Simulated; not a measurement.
# How much light does one layer of TiO₂ absorb?

A sheet of TiO₂, a = 2.989 Å in the plane. Its cell was built from a single layer of TiS₂, with all S replaced by O. The response was computed with PBE and spin–orbit coupling, from independent transitions between the bands, on a mesh of 18 × 18 × 1 k-points, with Gaussian lines of 0.17 eV full width. The curve is for a free sheet in a vacuum, with light falling on it at a right angle.

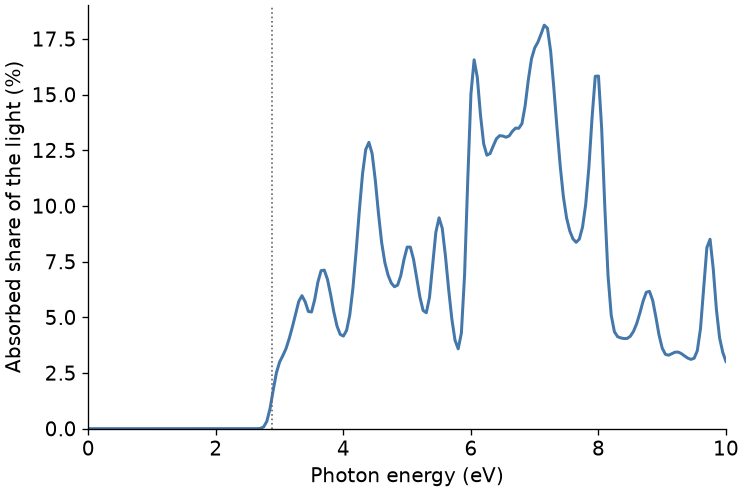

The dotted line marks the smallest vertical gap on the mesh, 2.87 eV. In the range drawn absorption is strongest at 7.2 eV, where the sheet takes up 18.1 % of the light. The first maximum lies at 3.3 eV with 6.0 %. At 4 eV it absorbs 4.2 %.

The attraction between electron and hole, which binds excitons especially strongly in sheets, is left out. Local fields are left out too. PBE as a rule gives too small a gap, which the missing attraction, strong in sheets, offsets in part. Whether the sheet is stable in this form isn't tested.

Cost of the run (SCF and optical response, PBE, spin-orbit, TiO2, 3 atoms, k-mesh 10×10×1, cutoff 420 eV, dense mesh 18×18×1): 2.3 min of wall time on 4 threads of Intel Xeon 6975P-C (Granite Rapids), shared host.
